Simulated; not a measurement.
# Electron–phonon coupling in Rb

Rb, cubic, space group Im3̄m (No. 229), with a = 5.677 Å. Computed with PBE: phonons by linear response on 4 × 4 × 4 wavevectors.

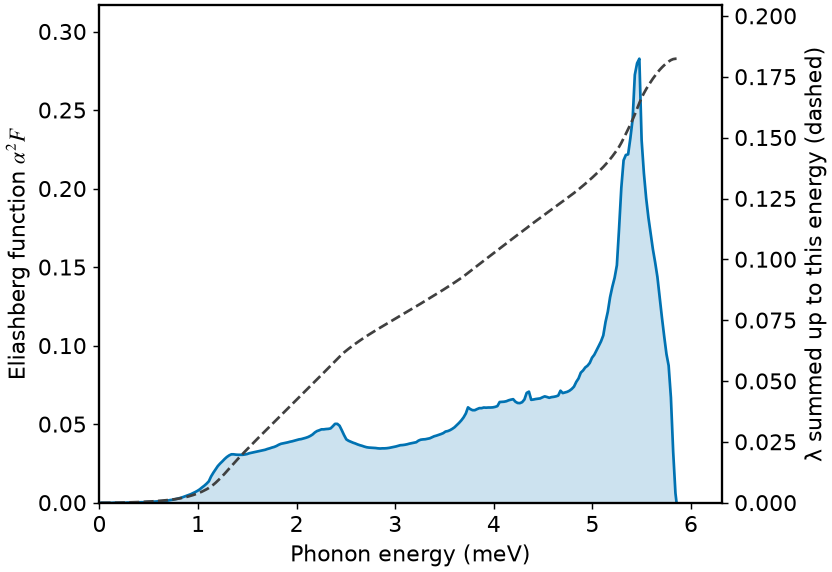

α²F counts the phonons at each energy, weighted by how strongly they scatter electrons at the Fermi level; λ is twice the integral of α²F(ω)/ω. The dashed line ends at λ = 0.18. Phonons under 3.6 meV supply half of it. The logarithmic mean of the phonon energies, weighted by the coupling, is 3.1 meV.

Cost of the run (DFPT phonons and electron-phonon coupling, PBE, Rb, 1 atom, k-mesh 8×8×8, cutoff 544.2 eV, q-mesh 4×4×4): 6.9 min of wall time on 4 threads of Arm Neoverse N1, shared host.
